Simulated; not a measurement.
**Li2S: density, localisation and related maps**

```cif
data_structure
_symmetry_space_group_name_H-M 'P 1'
_symmetry_Int_Tables_number 1
_cell_length_a 5.6424
_cell_length_b 5.6424
_cell_length_c 5.6424
_cell_angle_alpha 90.000
_cell_angle_beta 90.000
_cell_angle_gamma 90.000
_cell_volume 179.63
loop_
_atom_site_label
_atom_site_type_symbol
_atom_site_fract_x
_atom_site_fract_y
_atom_site_fract_z
_atom_site_occupancy
S1 S 0.00000 0.00000 0.00000 1
S2 S 0.50000 0.50000 0.00000 1
S3 S 0.50000 0.00000 0.50000 1
S4 S 0.00000 0.50000 0.50000 1
Li1 Li 0.75000 0.25000 0.25000 1
Li2 Li 0.25000 0.75000 0.25000 1
Li3 Li 0.25000 0.25000 0.75000 1
Li4 Li 0.75000 0.75000 0.75000 1
Li5 Li 0.25000 0.25000 0.25000 1
Li6 Li 0.75000 0.75000 0.25000 1
Li7 Li 0.75000 0.25000 0.75000 1
Li8 Li 0.25000 0.75000 0.75000 1
```

Space group Fm-3m.

Level of theory: Kohn-Sham DFT of a periodic cell, PBE with D4, built-in PAW.

In a PAW calculation such maps are meaningful between the atoms, not at the nuclei.

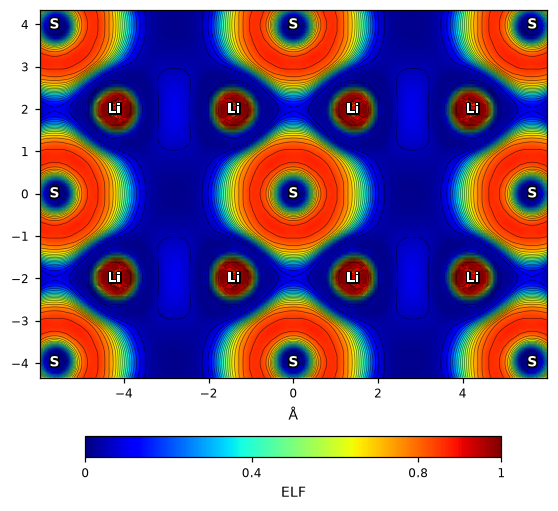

Figure 1. Electron localisation function on the (110) plane of the conventional cell.

### Read the bonding off the picture.

The section cuts through S and Li sites. Li–S (2.44 Å): the ELF peaks at about 0.85 in the valence shell of S, 0.9 Å from its nucleus, and falls to about 0 next to Li: an ionic contact with no shared pair. The features right at Li lie inside the PAW spheres, where the map follows smoothed inner orbitals and isn't to be read closely.

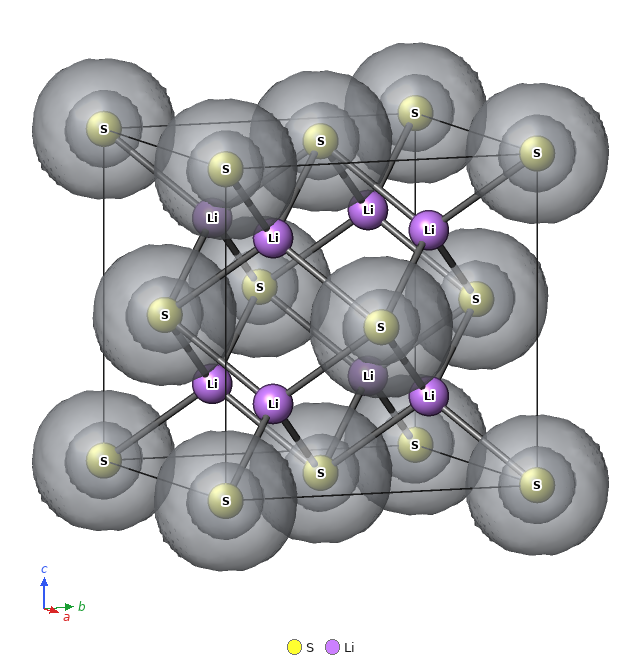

Figure 2. Isosurface of the ELF at 0.8 (grey), seen slightly off an axis. Core shells and regions of very low density are left out. Sticks mark near contacts.

### Identify the bonds, lone pairs and shells in this picture.

At this value the surface marks out four regions wrapped around S (the valence shell of each), counted in one cell of 12 atoms. Regions shared between cells count once.

### Does the calculation give a band gap?

It is gapped, with a Kohn–Sham gap of 3.4 eV on the k-point mesh, an upper bound to the gap of this method.

Time and hardware: the PBE+D4 cell relaxation behind this (3 atoms in its input) took 4.1 s on 2 threads of Intel Xeon Platinum 8259CL (Skylake/Cascade Lake), with a peak memory of 0.36 GiB. Command: `dft run input.yaml --threads 2 --pin off --max-ram 5632MiB --backend cpu --events-out ev --progress --plain --runs-dir out`. The host was shared, so the time is rough. The program was a development build.
